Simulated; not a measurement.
# C2H6GaNOSi: one molecule under many settings

Aim: run C2H6GaNOSi under a spread of inputs, and see what each costs and gives.

Method: the settings change from run to run; program: unnamed code, Gaussian basis.

## Step 1: The relaxed structure

The geometry comes from an earlier relaxation with PBE0-D4 in a triple-zeta def2 set; it is a stationary point, not always the lowest conformer.

SMILES `NC1=[CH][GaH][O][SiH2]1`, 12 atoms, charge 0, spin multiplicity 1.

Atoms are counted from 1 here; the program's logs count them from 0.

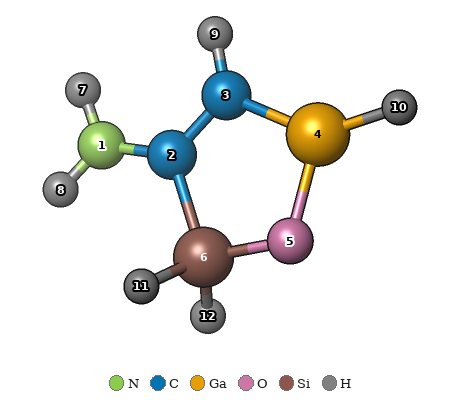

The structure; nitrogen green, carbon blue, gallium amber, oxygen pink, silicon brown, hydrogen grey; atoms are numbered from 1 in the order of the file.

Geometry (Å):

```xyz
12

N    -0.3309   -1.6425    1.0713
C     0.0026   -0.4987    0.4235
C     1.0538    0.3049    0.7478
Ga    1.1528    1.8316   -0.3973
O    -0.2947    1.5187   -1.4870
Si   -1.0326    0.1421   -1.0413
H     0.2683   -2.0179    1.7870
H    -1.0383   -2.2547    0.7096
H     1.7181    0.0451    1.5704
H     1.9841    3.1089   -0.6688
H    -1.0437   -0.8897   -2.1175
H    -2.4394    0.3520   -0.5977
```

## Step 2: B3LYP/pcseg-2

This run has multiplicity 3, D3(BJ) with three-body dispersion, relativity set to scalar.

Contents of in.yaml:

```yaml
crystal:
  periodic: [false, false, false]
  atoms:
    - {symbol: N, position_ang: [-0.330891, -1.642529, 1.071282]}
    - {symbol: C, position_ang: [0.002648, -0.498699, 0.423504]}
    - {symbol: C, position_ang: [1.053756, 0.304925, 0.747753]}
    - {symbol: Ga, position_ang: [1.152791, 1.831646, -0.397347]}
    - {symbol: O, position_ang: [-0.294704, 1.518701, -1.486970]}
    - {symbol: Si, position_ang: [-1.032634, 0.142136, -1.041258]}
    - {symbol: H, position_ang: [0.268268, -2.017871, 1.786971]}
    - {symbol: H, position_ang: [-1.038291, -2.254651, 0.709631]}
    - {symbol: H, position_ang: [1.718118, 0.045067, 1.570401]}
    - {symbol: H, position_ang: [1.984063, 3.108906, -0.668754]}
    - {symbol: H, position_ang: [-1.043710, -0.889667, -2.117490]}
    - {symbol: H, position_ang: [-2.439405, 0.352036, -0.597723]}
basis:
  gaussian: {orbitals: pcseg-2}
magnetization: {spin_polarized: true, initial_magnetization: 2}
hamiltonian: {xc: {name: B3LYP}, dispersion: d3bjatm, pseudopotentials: {relativity: scalar}}
```

Command:

```
$ dft run in.yaml --threads 2 --pin off --events-out ev --progress --plain --max-ram 20480MiB --backend cuda --devices 0, --max-vram 18GiB
```

The program printed:

```text
Functional definition: B3LYP
  name "B3LYP"
  cite "Stephens, Devlin, Chabalowski & Frisch, J. Phys. Chem. 98, 11623 (1994) doi:10.1021/j100096a001"
  cite "Becke, Phys. Rev. A 38, 3098 (1988) doi:10.1103/PhysRevA.38.3098"
  cite "Lee, Yang & Parr, Phys. Rev. B 37, 785 (1988) doi:10.1103/PhysRevB.37.785"
  cite "Vosko, Wilk & Nusair, Can. J. Phys. 58, 1200 (1980) doi:10.1139/p80-159"
  parameter a0 = 0.2
  parameter ax = 0.72
  parameter ac = 0.81
  exchange = (1 - a0 - ax)*slater_x + ax*b88_x + a0*exact_x
  correlation = (1 - ac)*vwn_rpa_c + ac*lyp_c
1618 factors; their error is unknown
mean field evaluation 1: about -66379.5538 eV, gradient 6.7e1 eV
mean field evaluation 2: about -66321.9232 eV, gradient 1.3e2 eV
mean field evaluation 4: about -66397.1624 eV, gradient 1.5e1 eV
mean field evaluation 8: about -66398.1233 eV, gradient 2.7e-1 eV
mean field evaluation 16: about -66398.3703 eV, gradient 1.1e-3 eV
mean field -66398.37025012 eV, -2440.0951002601 hartree, gradient 1.3e-5 eV, S^2 2.006288; 0 other end points of the search recorded, 0 dependent functions left out
reference -66398.37058103 eV, -2440.0951124206 hartree; 40, 38 occupied and 241, 243 virtual orbitals, 1618 factors
Total energy: -66398.94240712 eV, -2440.1161266422 hartree
Relativity: scalar
```

It took 2.6 s on 1 × H100 (card shared with other runs) with 2 threads of AMD EPYC 7R13, shared host; peak host memory 0.9 GiB.

⟨S²⟩ 2.006.

## Step 3: rPW86-PBE/def2-SVP

Options: atoms shaken by 0.03 Å, a grid of angular degree 23, a point charge of 1.00 e beside it, rVV10 dispersion, high accuracy.

Contents of in.yaml:

```yaml
crystal:
  periodic: [false, false, false]
  atoms:
    - {symbol: N, position_ang: [-0.336920, -1.655563, 1.107880]}
    - {symbol: C, position_ang: [-0.040726, -0.511400, 0.468159]}
    - {symbol: C, position_ang: [1.090393, 0.265668, 0.768611]}
    - {symbol: Ga, position_ang: [1.156161, 1.889700, -0.382151]}
    - {symbol: O, position_ang: [-0.250593, 1.504618, -1.500498]}
    - {symbol: Si, position_ang: [-1.063017, 0.154769, -1.055977]}
    - {symbol: H, position_ang: [0.236928, -2.013184, 1.768637]}
    - {symbol: H, position_ang: [-1.130548, -2.243714, 0.705752]}
    - {symbol: H, position_ang: [1.700131, 0.087815, 1.577230]}
    - {symbol: H, position_ang: [1.947389, 3.137371, -0.653485]}
    - {symbol: H, position_ang: [-1.047132, -0.893526, -2.130529]}
    - {symbol: H, position_ang: [-2.478469, 0.331023, -0.597295]}
basis:
  gaussian: {orbitals: def2-SVP, final_grid: {core_spheres: 8, valence_spheres: 7, degree: 23}, point_charges: [{charge: 1.00, position_ang: [5.049, -0.635, 0.064]}]}
hamiltonian: {xc: {name: rPW86-PBE}, dispersion: rvv10}
accuracy: high
output: {forces: true}
```

Command:

```
$ dft run in.yaml --threads 2 --pin off --events-out ev --progress --plain --max-ram 20480MiB --backend cpu
```

The program printed:

```text
Functional definition: rPW86-PBE+rVV10
  name "rPW86-PBE+rVV10"
  cite "Murray, Lee & Langreth, J. Chem. Theory Comput. 5, 2754 (2009) doi:10.1021/ct900365q"
  cite "Perdew, Burke & Ernzerhof, Phys. Rev. Lett. 77, 3865 (1996) doi:10.1103/PhysRevLett.77.3865"
  cite "Vydrov & Van Voorhis, J. Chem. Phys. 133, 244103 (2010) doi:10.1063/1.3521275"
  cite "Sabatini, Gorni & de Gironcoli, Phys. Rev. B 87, 041108(R) (2013) doi:10.1103/PhysRevB.87.041108"
  parent "pbe"
  exchange = rpw86_x
  correlation = pbe_c + rvv10(6.3, 0.0093)
3079 factors; integrals over basis functions are off by at most 1.1e-8 eV
mean field evaluation 1: about -65965.5543 eV, gradient 9.8e1 eV
mean field evaluation 2: about -65865.3721 eV, gradient 2.1e2 eV
mean field evaluation 4: about -65982.9695 eV, gradient 3.2e1 eV
mean field evaluation 8: about -65985.4734 eV, gradient 9.5e-1 eV
mean field evaluation 16: about -65985.4769 eV, gradient 5.7e-4 eV
mean field -65985.47688336 eV, -2424.9215489008 hartree, gradient 3.5e-8 eV, S^2 0.000000; 0 other end points of the search recorded, 0 dependent functions left out
the calculation of the forces begins
reference -65985.47689870 eV, -2424.9215494646 hartree; 39, 39 occupied and 97, 97 virtual orbitals, 3079 factors
Total energy: -65985.47689870 eV, -2424.9215494646 hartree
Atom 0 at    -0.336920    -1.655563     1.107880 Å, force    -4.318296     0.255604    -3.664152 eV/Å
Atom 1 at    -0.040726    -0.511400     0.468159 Å, force     1.336792     0.887121    -0.399131 eV/Å
Atom 2 at     1.090393     0.265668     0.768611 Å, force    -2.085491     1.288202    -3.026225 eV/Å
Atom 3 at     1.156161     1.889700    -0.382151 Å, force    -0.362261    -1.370326     0.841574 eV/Å
Atom 4 at    -0.250593     1.504618    -1.500498 Å, force     0.044832     0.793575    -0.431898 eV/Å
Atom 5 at    -1.063017     0.154769    -1.055977 Å, force    -0.369509    -1.011940     0.402734 eV/Å
Atom 6 at     0.236928    -2.013184     1.768637 Å, force     2.305872    -1.739064     2.957018 eV/Å
Atom 7 at    -1.130548    -2.243714     0.705752 Å, force     1.335450     0.710301     1.045540 eV/Å
Atom 8 at     1.700131     0.087815     1.577230 Å, force     1.720402    -0.735725     2.497891 eV/Å
Atom 9 at     1.947389     3.137371    -0.653485 Å, force     0.551315     0.769660    -0.167583 eV/Å
Atom 10 at    -1.047132    -0.893526    -2.130529 Å, force     0.017532    -0.054352    -0.015677 eV/Å
Atom 11 at    -2.478469     0.331023    -0.597295 Å, force    -0.028670     0.154283    -0.024878 eV/Å
Dipole moment:    -0.400865    -0.549338     0.395109 e Å
```

Run time: 24 s. Hardware: 2 threads of AMD EPYC 7R13, shared host.

Largest force 5.669 eV/Å, dipole 3.78 D.

## Step 4: MP2/def2-mTZVP

Set apart from the defaults: multiplicity 3, atoms shaken by 0.08 Å.

Contents of in.yaml:

```yaml
crystal:
  periodic: [false, false, false]
  atoms:
    - {symbol: N, position_ang: [-0.433724, -1.617034, 1.157055]}
    - {symbol: C, position_ang: [0.029613, -0.582610, 0.468192]}
    - {symbol: C, position_ang: [0.910732, 0.326963, 0.692380]}
    - {symbol: Ga, position_ang: [1.141260, 1.871973, -0.280107]}
    - {symbol: O, position_ang: [-0.408522, 1.574471, -1.423796]}
    - {symbol: Si, position_ang: [-0.890092, 0.088327, -1.089148]}
    - {symbol: H, position_ang: [0.442018, -2.022948, 1.919370]}
    - {symbol: H, position_ang: [-1.022096, -2.302513, 0.645680]}
    - {symbol: H, position_ang: [1.803415, 0.217066, 1.412279]}
    - {symbol: H, position_ang: [1.980298, 3.069198, -0.742643]}
    - {symbol: H, position_ang: [-1.021969, -0.831075, -2.179579]}
    - {symbol: H, position_ang: [-2.514977, 0.221265, -0.666901]}
basis:
  gaussian: {orbitals: def2-mTZVP}
magnetization: {spin_polarized: true, initial_magnetization: 2}
hamiltonian: {xc: {name: HF}}
correlation: {method: mp2}
output: {forces: true}
```

Launched as before.

The program printed:

```text
Functional definition: HF
  name "HF"
  cite "Fock, Z. Phys. 61, 126 (1930) doi:10.1007/BF01340294"
  parent pbe
  exchange = exact_x
  correlation = 0
1445 factors; integrals over basis functions are off by at most 9.8e-4 eV
mean field evaluation 1: about -65860.0971 eV, gradient 3.8e1 eV
mean field evaluation 2: about -65860.2219 eV, gradient 3.8e1 eV
mean field evaluation 4: about -65867.8134 eV, gradient 4.5e0 eV
mean field evaluation 8: about -65868.4050 eV, gradient 7.0e-1 eV
mean field evaluation 16: about -65868.4575 eV, gradient 2.8e-4 eV
mean field evaluation 32: about -65868.3348 eV, gradient 1.8e0 eV
mean field -65868.45750040 eV, -2420.6211658957 hartree, gradient 3.9e-6 eV, S^2 2.021117; 4 other end points of the search recorded, 0 dependent functions left out
18 core orbitals not correlated: weight in the atoms' cores, before any rotation towards them, 1.000 or more for the frozen orbitals, at most 0.000 for the correlated occupied ones
reference -65868.45750040 eV, -2420.6211658957 hartree; 22, 20 occupied and 117, 119 virtual orbitals, 1445 factors
second order -24.35900365 eV of doubles, -0.00000000 eV of singles
the calculation of the forces begins
Total energy: -65892.81650405 eV, -2421.5163427687 hartree
Atom 0 at    -0.433724    -1.617034     1.157055 Å, force     3.761034    -2.034320     3.386007 eV/Å
Atom 1 at     0.029613    -0.582610     0.468192 Å, force    -5.848272    -3.299976    -4.324683 eV/Å
Atom 2 at     0.910732     0.326963     0.692380 Å, force     7.467750     2.960142     4.490422 eV/Å
Atom 3 at     1.141260     1.871973    -0.280107 Å, force    -0.982078     2.758278    -1.530002 eV/Å
Atom 4 at    -0.408522     1.574471    -1.423796 Å, force     1.652894     0.425779     0.331766 eV/Å
Atom 5 at    -0.890092     0.088327    -1.089148 Å, force    -4.448722    -0.185343     1.003579 eV/Å
Atom 6 at     0.442018    -2.022948     1.919370 Å, force    -3.774719     0.960892    -2.519519 eV/Å
Atom 7 at    -1.022096    -2.302513     0.645680 Å, force     0.582931     0.342970     0.736643 eV/Å
Atom 8 at     1.803415     0.217066     1.412279 Å, force    -1.203529    -0.524122    -0.640484 eV/Å
Atom 9 at     1.980298     3.069198    -0.742643 Å, force     0.383811    -0.130414     0.130774 eV/Å
Atom 10 at    -1.021969    -0.831075    -2.179579 Å, force     0.476340    -0.879658    -0.845164 eV/Å
Atom 11 at    -2.514977     0.221265    -0.666901 Å, force     1.932560    -0.394227    -0.219339 eV/Å
Dipole moment:     0.423766    -1.270371     0.797011 e Å
```

Wall time 22 s (2 threads of AMD EPYC 7R13, shared host); peak memory 0.86 GiB.

Largest force 9.203 eV/Å, dipole 7.49 D, ⟨S²⟩ 2.021.

## Step 5: BLYP/aug-cc-pVTZ

This run has high accuracy.

Contents of in.yaml:

```yaml
crystal:
  periodic: [false, false, false]
  atoms:
    - {symbol: N, position_ang: [-0.330891, -1.642529, 1.071282]}
    - {symbol: C, position_ang: [0.002648, -0.498699, 0.423504]}
    - {symbol: C, position_ang: [1.053756, 0.304925, 0.747753]}
    - {symbol: Ga, position_ang: [1.152791, 1.831646, -0.397347]}
    - {symbol: O, position_ang: [-0.294704, 1.518701, -1.486970]}
    - {symbol: Si, position_ang: [-1.032634, 0.142136, -1.041258]}
    - {symbol: H, position_ang: [0.268268, -2.017871, 1.786971]}
    - {symbol: H, position_ang: [-1.038291, -2.254651, 0.709631]}
    - {symbol: H, position_ang: [1.718118, 0.045067, 1.570401]}
    - {symbol: H, position_ang: [1.984063, 3.108906, -0.668754]}
    - {symbol: H, position_ang: [-1.043710, -0.889667, -2.117490]}
    - {symbol: H, position_ang: [-2.439405, 0.352036, -0.597723]}
basis:
  gaussian: {orbitals: aug-cc-pVTZ}
hamiltonian: {xc: {name: BLYP}}
accuracy: high
output: {forces: true}
```

Command:

```
$ dft run in.yaml --threads 2 --pin off --events-out ev --progress --plain --max-ram 20480MiB --backend cuda --devices 0, --max-vram 18GiB
```

The program printed:

```text
Functional definition: BLYP
  name "BLYP"
  cite "Becke, Phys. Rev. A 38, 3098 (1988) doi:10.1103/PhysRevA.38.3098"
  cite "Lee, Yang & Parr, Phys. Rev. B 37, 785 (1988) doi:10.1103/PhysRevB.37.785"
  parameter beta = 0.0042
  parameter a = 0.04918
  parameter b = 0.132
  parameter c = 0.2533
  parameter d = 0.349
  exchange = b88_x(beta = beta)
  correlation = lyp_c(a = a, b = b, c = c, d = d)
6492 factors; integrals over basis functions are off by at most 4.2e-9 eV
mean field evaluation 1: about -65942.9983 eV, gradient 1.2e2 eV
mean field evaluation 2: about -65687.1197 eV, gradient 2.8e2 eV
mean field evaluation 4: about -65965.9544 eV, gradient 4.2e1 eV
mean field evaluation 8: about -65969.3543 eV, gradient 1.2e0 eV
mean field evaluation 16: about -65969.3607 eV, gradient 1.3e-3 eV
mean field -65969.36072303 eV, -2424.3292909328 hartree, gradient 7.3e-8 eV, S^2 0.000000; 0 other end points of the search recorded, 0 dependent functions left out
the calculation of the forces begins
reference -65969.36080062 eV, -2424.3292937840 hartree; 39, 39 occupied and 392, 392 virtual orbitals, 6492 factors
Total energy: -65969.36080062 eV, -2424.3292937840 hartree
Atom 0 at    -0.330891    -1.642529     1.071282 Å, force    -0.140346    -0.296082     0.222636 eV/Å
Atom 1 at     0.002648    -0.498699     0.423504 Å, force    -0.062747     0.170954    -0.202895 eV/Å
Atom 2 at     1.053756     0.304925     0.747753 Å, force     0.327784     0.033994     0.278997 eV/Å
Atom 3 at     1.152791     1.831646    -0.397347 Å, force     0.623214     0.502227     0.173602 eV/Å
Atom 4 at    -0.294704     1.518701    -1.486970 Å, force    -0.041878     0.729271    -0.637810 eV/Å
Atom 5 at    -1.032634     0.142136    -1.041258 Å, force    -0.654311    -0.698824    -0.031911 eV/Å
Atom 6 at     0.268268    -2.017871     1.786971 Å, force     0.187021    -0.190023     0.278840 eV/Å
Atom 7 at    -1.038291    -2.254651     0.709631 Å, force    -0.249377    -0.261535    -0.082203 eV/Å
Atom 8 at     1.718118     0.045067     1.570401 Å, force     0.111226     0.000557     0.101169 eV/Å
Atom 9 at     1.984063     3.108906    -0.668754 Å, force     0.041635     0.074859    -0.023895 eV/Å
Atom 10 at    -1.043710    -0.889667    -2.117490 Å, force    -0.020878    -0.077133    -0.092546 eV/Å
Atom 11 at    -2.439405     0.352036    -0.597723 Å, force    -0.121345     0.011734     0.016015 eV/Å
Dipole moment:     0.114681    -0.513838     0.433237 e Å
```

It took 12 s on 1 × H100 (card shared with other runs) with 2 threads of AMD EPYC 7R13, shared host; peak host memory 1.6 GiB.

Largest force 0.970 eV/Å, dipole 3.27 D.

## Step 6: revPBE0/STO-3G

in.yaml, as its differences from that of step 5:

```diff
@@ -16,5 +16,4 @@
 basis:
-  gaussian: {orbitals: aug-cc-pVTZ}
-hamiltonian: {xc: {name: BLYP}}
-accuracy: high
+  gaussian: {orbitals: STO-3G}
+hamiltonian: {xc: {name: revPBE0}}
 output: {forces: true}
```

Command:

```
$ dft run in.yaml --threads 2 --pin off --events-out ev --progress --plain --max-ram 20480MiB --backend cpu
```

The program printed:

```text
Functional definition: revPBE0
  name "revPBE0"
  cite "Zhang & Yang, Phys. Rev. Lett. 80, 890 (1998) doi:10.1103/PhysRevLett.80.890"
  cite "Adamo & Barone, J. Chem. Phys. 110, 6158 (1999) doi:10.1063/1.478522"
  cite "Perdew, Burke & Ernzerhof, Phys. Rev. Lett. 77, 3865 (1996) doi:10.1103/PhysRevLett.77.3865"
  parameter a = 0.25
  parameter kappa = 1.245
  parameter beta = 0.06672455060314922
  exchange = (1 - a)*pbe_x(kappa = kappa, mu = beta*pi^2/3) + a*exact_x
  correlation = pbe_c(beta = beta)
648 factors; integrals over basis functions are off by at most 4.4e-5 eV
mean field evaluation 1: about -64052.6211 eV, gradient 4.1e2 eV
mean field evaluation 2: about -64688.2481 eV, gradient 2.2e2 eV
mean field evaluation 4: about -65147.2674 eV, gradient 7.8e1 eV
mean field evaluation 8: about -65179.0808 eV, gradient 1.2e1 eV
mean field evaluation 16: about -65179.6002 eV, gradient 1.0e-1 eV
mean field evaluation 32: about -65170.7853 eV, gradient 5.3e1 eV
mean field -65179.60036353 eV, -2395.3061330399 hartree, gradient 2.8e-5 eV, S^2 0.000000; 4 other end points of the search recorded, 0 dependent functions left out
the calculation of the forces begins
reference -65179.60038901 eV, -2395.3061339762 hartree; 39, 39 occupied and 14, 14 virtual orbitals, 648 factors
Total energy: -65179.60038901 eV, -2395.3061339762 hartree
Atom 0 at    -0.330891    -1.642529     1.071282 Å, force    -0.363732    -0.147954     0.445724 eV/Å
Atom 1 at     0.002648    -0.498699     0.423504 Å, force    -0.094401     1.294395    -1.197792 eV/Å
Atom 2 at     1.053756     0.304925     0.747753 Å, force    -0.009260     3.774129    -3.055197 eV/Å
Atom 3 at     1.152791     1.831646    -0.397347 Å, force    -0.118101    -1.044022     0.730140 eV/Å
Atom 4 at    -0.294704     1.518701    -1.486970 Å, force     3.906570     3.018934     1.144909 eV/Å
Atom 5 at    -1.032634     0.142136    -1.041258 Å, force    -1.892726    -3.182999     0.845228 eV/Å
Atom 6 at     0.268268    -2.017871     1.786971 Å, force     0.902083    -0.675691     1.142059 eV/Å
Atom 7 at    -1.038291    -2.254651     0.709631 Å, force    -1.165352    -1.164124    -0.503579 eV/Å
Atom 8 at     1.718118     0.045067     1.570401 Å, force     0.132161    -0.026505     0.132720 eV/Å
Atom 9 at     1.984063     3.108906    -0.668754 Å, force    -2.121540    -2.508212     0.078622 eV/Å
Atom 10 at    -1.043710    -0.889667    -2.117490 Å, force    -0.003923     0.708102     0.573736 eV/Å
Atom 11 at    -2.439405     0.352036    -0.597723 Å, force     0.828221    -0.046053    -0.336570 eV/Å
Dipole moment:    -0.327111    -0.702809     0.154759 e Å
```

It took 2.4 s on 2 threads of AMD EPYC 7R13, shared host.

Largest force 5.068 eV/Å, dipole 3.80 D.

## Step 7: wB97M-V/def2-SVP

Options: charge +1, multiplicity 2.

in.yaml, as its differences from that of step 6:

```diff
@@ -16,4 +16,5 @@
 basis:
-  gaussian: {orbitals: STO-3G}
-hamiltonian: {xc: {name: revPBE0}}
-output: {forces: true}
+  gaussian: {orbitals: def2-SVP}
+total_charge: 1
+magnetization: {spin_polarized: true, initial_magnetization: 1}
+hamiltonian: {xc: {name: wB97M-V}}
```

The command is unchanged.

The program printed:

```text
Functional definition: wB97M-V
  name "wB97M-V"
  cite "Mardirossian & Head-Gordon, J. Chem. Phys. 144, 214110 (2016) doi:10.1063/1.4952647"
  cite "Becke, J. Chem. Phys. 107, 8554 (1997) doi:10.1063/1.475007"
  cite "Vydrov & Van Voorhis, J. Chem. Phys. 133, 244103 (2010) doi:10.1063/1.3521275"
  # Of w^i u^j: cxij and so on, Table III.
  parameter omega = 0.3/bohr
  parameter cx = 0.15
  parameter cx01 = 1.007
  parameter cx10 = 0.259
  parameter css00 = 0.443
  parameter css04 = -1.437
  parameter css10 = -4.535
  parameter css20 = -3.390
  parameter css43 = 4.278
  parameter cos00 = 1.000
  parameter cos10 = 1.358
  parameter cos20 = 2.924
  parameter cos21 = -8.812
  parameter cos60 = -1.390
  parameter cos61 = 9.142
  parameter b = 6.0
  parameter c = 0.01
  gx(w, u) = 1 - cx + cx01*u + cx10*w
  gss(w, u) = css00 + css04*u^4 + css10*w + css20*w^2 + css43*w^4*u^3
  gos(w, u) = cos00 + cos10*w + (cos20 + cos21*u)*w^2 + (cos60 + cos61*u)*w^6
  exchange = spin_sum(e_x_unif_sr(omega)*gx(b97_w, b97_u_x)) + cx*exact_x_sr(omega) + exact_x_lr(omega)
  correlation = spin_sum(e_c_pw_mod_same_spin*gss(b97_w, b97_u_same))
      + integral(e_c_pw_mod_opposite_spin*gos(b97_w_opposite, b97_u_opposite)) + vv10(b, c)
1359 factors; integrals over basis functions are off by at most 1.1e-3 eV
383 factors; integrals over basis functions are off by at most 6.6e-6 eV
mean field evaluation 1: about -65925.6725 eV, gradient 5.5e1 eV
mean field evaluation 2: about -65919.2122 eV, gradient 7.2e1 eV
mean field evaluation 4: about -65938.4024 eV, gradient 2.8e0 eV
mean field evaluation 8: about -65938.5703 eV, gradient 5.6e-1 eV
mean field evaluation 16: about -65938.5823 eV, gradient 1.7e-2 eV
mean field -65938.58230303 eV, -2423.1982048599 hartree, gradient 6.4e-5 eV, S^2 0.766985; 0 other end points of the search recorded, 0 dependent functions left out
reference -65938.58235549 eV, -2423.1982067880 hartree; 39, 38 occupied and 97, 98 virtual orbitals, 1359 factors
Total energy: -65938.58235549 eV, -2423.1982067880 hartree
```

It took 22 s on 2 threads of AMD EPYC 7R13, shared host; peak memory 0.93 GiB.

⟨S²⟩ 0.767.

[end of part 1 of 2]
